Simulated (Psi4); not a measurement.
# ClF (chlorine monofluoride) at PBE0/cc-pVTZ

Aim: the energy change on altering one bond length of ClF (chlorine monofluoride) at PBE0/cc-pVTZ, from 2 runs. The job is set up through a Python script.

The calculation is run with Psi4 1.11.

2 further runs of the same task are left out: 1 that didn't finish, 1 set aside as unsound or not needed.

**What was measured.**

NIST CCCBDB quotes, for the gas: dipole moment 0.88 D.

The runs below are set against these values where they give the same quantity.

### 1 The molecule

ClF: 2 atoms, total charge 0, spin state singlet. As SMILES, `FCl`. The shape is that of a PBE0-D4/def2-TZVP optimisation.

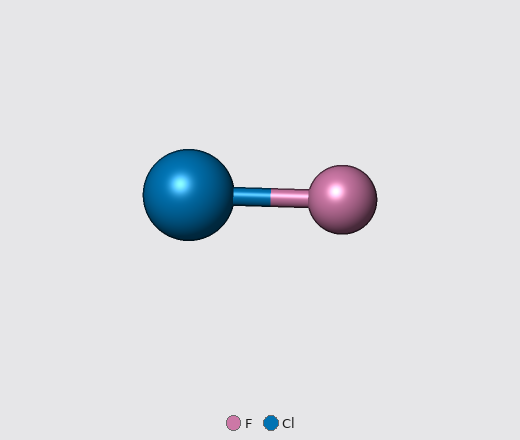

Viewed from a chosen angle; fluorine pink, chlorine blue.

### 2 Energy and forces at PBE0/cc-pVTZ

File clf.xyz:

```xyz
2
ClF
F      0.000000     0.000000     0.031290
Cl     0.000000     0.000000     1.650960
```

File clf.py:

```python
import psi4

psi4.set_memory(1600000000)
psi4.set_num_threads(1)
psi4.set_output_file('run.log', False)

with open('clf.xyz') as f:
    atoms = ''.join(f.readlines()[2:])
mol = psi4.geometry('0 1\n' + atoms + 'symmetry c1\nno_reorient\nno_com')

psi4.set_options({
    'puream': True,
    'e_convergence': 1e-09,
    'd_convergence': 1e-08,
    'scf_type': 'pk',
    'dft_radial_points': 99,
    'dft_spherical_points': 590,
})

e_tot, wfn = psi4.gradient("pbe0/cc-pVTZ", return_wfn=True)
psi4.oeprop(wfn, "QUADRUPOLE", "LOWDIN_CHARGES", "MULLIKEN_CHARGES")
print('gradient / Eh bohr^-1')
print(e_tot.np.round(6))
print(f'energy = {wfn.energy():.10f} Eh')
for k, v in sorted(psi4.core.scalar_variables().items()):
    print(f'{k:45s} {v:18.10f}')
```

The run is started by

```sh
$ python clf.py
```

run.log:

```text
[...]
  Running in c1 symmetry.
[...]
  Nuclear repulsion =   49.988030421326570
[...]
  Multiplicity = 1
[...]
  Nalpha       = 13
  Nbeta        = 13
[...]
    Number of basis functions: 64
[...]
   @RKS iter   1:  -559.75087100129133   -1.30808e-01   4.01950e-03 ADIIS/DIIS
[...]
   @RKS iter   9:  -559.76853071054404   -3.06954e-12   2.27456e-09 DIIS
[...]
    Orbital Energies [Eh]
    ---------------------
    Doubly Occupied:
       1A   -101.817249     2A    -24.826587     3A     -9.614679
       4A     -7.356068     5A     -7.338487     6A     -7.338487
       7A     -1.279628     8A     -0.857148     9A     -0.555251
      10A     -0.508888    11A     -0.508888    12A     -0.343674
      13A     -0.343674
[...]
  @RKS Final Energy:  -559.76853071054404
   => Energetics <=
    Nuclear Repulsion Energy =             49.9880304213265703
    One-Electron Energy =                -873.5828698367784000
    Two-Electron Energy =                 292.8486392709058919
    DFT Exchange-Correlation Energy =     -29.0223305659981499
    Empirical Dispersion Energy =           0.0000000000000000
    VV10 Nonlocal Energy =                  0.0000000000000000
    Total Energy =                       -559.7685307105440415
[...]
  -Total Gradient:
     Atom            X                  Y                   Z
    ------   -----------------  -----------------  -----------------
       1        0.000000000000    -0.000000000000     0.003897903827
       2       -0.000000000000    -0.000000000000    -0.003893894025
[...]
 Multipole Moments:
 ------------------------------------------------------------------------------------
     Multipole            Electronic (a.u.)      Nuclear  (a.u.)        Total (a.u.)
 ------------------------------------------------------------------------------------
 L = 1.  Multiply by 2.5417464519 to convert [e a0] to [Debye]
 Dipole X            :         -0.0000000            0.0000000           -0.0000000
 Dipole Y            :         -0.0000000            0.0000000           -0.0000000
 Dipole Z            :        -53.2246525           53.5698239            0.3451715
 Magnitude           :                                                    0.3451715
 L = 2.  Multiply by 1.3450342976 to convert [e a0^2] to [Debye ang]
 Quadrupole XX       :        -12.8538708            0.0000000          -12.8538708
 Quadrupole XY       :          0.0000000            0.0000000            0.0000000
[...]
  Mulliken Charges: (a.u.)
   Center  Symbol    Alpha    Beta     Spin     Total
       1     F     4.59744  4.59744  0.00000 -0.19488
       2    CL     8.40256  8.40256  0.00000  0.19488
   Total alpha = 13.00000, Total beta = 13.00000, Total charge =  0.00000
  Lowdin Charges: (a.u.)
   Center  Symbol    Alpha    Beta     Spin     Total
       1     F     4.56322  4.56322  0.00000 -0.12645
       2    CL     8.43678  8.43678  0.00000  0.12645
  Total alpha = 13.00000, Total beta = 13.00000, Total charge =  0.00000
```

On the terminal:

```text
gradient / Eh bohr^-1
[[ 0.       -0.        0.003898]
 [-0.       -0.       -0.003894]]
energy = -559.7685307105 Eh
CURRENT ENERGY                                   -559.7685307105
CURRENT REFERENCE ENERGY                         -559.7685307105
DD SOLVATION ENERGY                                 0.0000000000
DFT FUNCTIONAL TOTAL ENERGY                      -559.7685307105
DFT TOTAL ENERGY                                 -559.7685307105
DFT VV10 ENERGY                                     0.0000000000
DFT XC ENERGY                                     -29.0223305660
GRID ELECTRONS ALPHA                               13.0000001229
GRID ELECTRONS BETA                                13.0000001229
GRID ELECTRONS TOTAL                               26.0000002457
NUCLEAR REPULSION ENERGY                           49.9880304213
ONE-ELECTRON ENERGY                              -873.5828698368
PCM POLARIZATION ENERGY                             0.0000000000
PE ENERGY                                           0.0000000000
SCF ITERATION ENERGY                             -559.7685307105
SCF ITERATIONS                                      9.0000000000
SCF TOTAL ENERGY                                 -559.7685307105
TWO-ELECTRON ENERGY                               292.8486392709
XC GRID RADIAL POINTS                              99.0000000000
XC GRID SPHERICAL POINTS                          590.0000000000
XC GRID TOTAL POINTS                           109293.0000000000
```

Run time: 13 s. Hardware: 1 thread of AMD EPYC 7R43 (Zen 3), shared host; peak memory 0.62 GiB.

### 3 The distorted shape

File clf.xyz:

```xyz
2
ClF
F      0.000000     0.000000    -0.454640
Cl     0.000000     0.000000     1.650960
```

File calc.py:

```python
import psi4

psi4.set_memory('1600 MB')
psi4.set_num_threads(1)
psi4.set_output_file('run.log', False)

with open('clf.xyz') as f:
    atoms = ''.join(f.readlines()[2:])
geom = psi4.geometry('0 1\n' + atoms + 'symmetry c1')

options = {'basis': 'cc-pVTZ', 'reference': 'rks', 'puream': True, 'e_convergence': 1e-09, 'd_convergence': 1e-08, 'scf_type': 'pk', 'dft_radial_points': 99, 'dft_spherical_points': 590}
psi4.set_options(options)

e, wfn = psi4.gradient("pbe0", molecule=geom, return_wfn=True)
psi4.oeprop(wfn, "WIBERG_LOWDIN_INDICES", "QUADRUPOLE", "MAYER_INDICES", title="PBE0")
print('gradient / Eh bohr^-1')
print(e.np.round(6))
print(f'energy = {wfn.energy():.10f} Eh')
```

The run is started by

```sh
$ python calc.py
```

run.log:

```text
[...]
  Running in c1 symmetry.
[...]
  Nuclear repulsion =   38.451801497202702
[...]
  Multiplicity = 1
[...]
  Nalpha       = 13
  Nbeta        = 13
[...]
    Number of basis functions: 64
[...]
   @RKS iter   1:  -559.65345141608361   -3.73484e-01   5.73103e-03 DIIS/ADIIS
[...]
   @RKS iter  10:  -559.70790835560126   -2.37605e-11   4.03149e-09 DIIS
[...]
    Orbital Energies [Eh]
    ---------------------
    Doubly Occupied:
       1A   -101.843438     2A    -24.817034     3A     -9.638044
       4A     -7.380021     5A     -7.361941     6A     -7.361941
       7A     -1.189585     8A     -0.879223     9A     -0.483011
      10A     -0.447579    11A     -0.447579    12A     -0.383481
      13A     -0.383481
[...]
  @RKS Final Energy:  -559.70790835560126
   => Energetics <=
    Nuclear Repulsion Energy =             38.4518014972027018
    One-Electron Energy =                -850.6066439130531762
    Two-Electron Energy =                 281.3584203707591200
    DFT Exchange-Correlation Energy =     -28.9114863105099218
    Empirical Dispersion Energy =           0.0000000000000000
    VV10 Nonlocal Energy =                  0.0000000000000000
    Total Energy =                       -559.7079083556011483
[...]
  -Total Gradient:
     Atom            X                  Y                   Z
    ------   -----------------  -----------------  -----------------
       1       -0.000000000000    -0.000000000000    -0.087348353836
       2       -0.000000000000    -0.000000000000     0.087351565571
[...]
 Multipole Moments:
 ------------------------------------------------------------------------------------
     Multipole            Electronic (a.u.)      Nuclear  (a.u.)        Total (a.u.)
 ------------------------------------------------------------------------------------
 L = 1.  Multiply by 2.5417464519 to convert [e a0] to [Debye]
 Dipole X            :         -0.0000000            0.0000000           -0.0000000
 Dipole Y            :          0.0000000            0.0000000            0.0000000
 Dipole Z            :          0.0824419            0.6085072            0.6909491
 Magnitude           :                                                    0.6909491
 L = 2.  Multiply by 1.3450342976 to convert [e a0^2] to [Debye ang]
 Quadrupole XX       :        -13.0330288            0.0000000          -13.0330288
 Quadrupole XY       :          0.0000000            0.0000000            0.0000000
[...]
```

Standard output:

```text
gradient / Eh bohr^-1
[[-0.       -0.       -0.087348]
 [-0.       -0.        0.087352]]
energy = -559.7079083556 Eh
```

Wall time 13 s (1 thread of AMD EPYC 7R43 (Zen 3), shared host); peak memory 0.61 GiB.

### 4 What came out

Level: PBE0/cc-pVTZ.

| quantity | value |
| --- | --- |
| first shape: total energy | -559.76853 Eh |
| first shape: dipole moment | 0.88 D |
| first shape: HOMO energy | -9.35 eV |
| first shape: LUMO energy | -2.83 eV |
| first shape: HOMO–LUMO gap | 6.52 eV |
| first shape: largest force on an atom | 0.200 eV/Å |
| distorted shape: total energy | -559.70791 Eh |
| distorted shape: dipole moment | 1.76 D |
| distorted shape: HOMO energy | -10.44 eV |
| distorted shape: LUMO energy | -6.74 eV |
| distorted shape: HOMO–LUMO gap | 3.70 eV |
| distorted shape: largest force on an atom | 4.492 eV/Å |
| energy change with the F1–Cl2 bond stretched from 1.620 to 2.106 Å | 1.650 eV |

**Reading.** With the F1–Cl2 bond stretched from 1.620 to 2.106 Å the energy rises by 1.65 eV (159 kJ/mol). Experiment gives 0.88 D for the dipole moment (NIST CCCBDB), so the computed value is within 0.01 D.
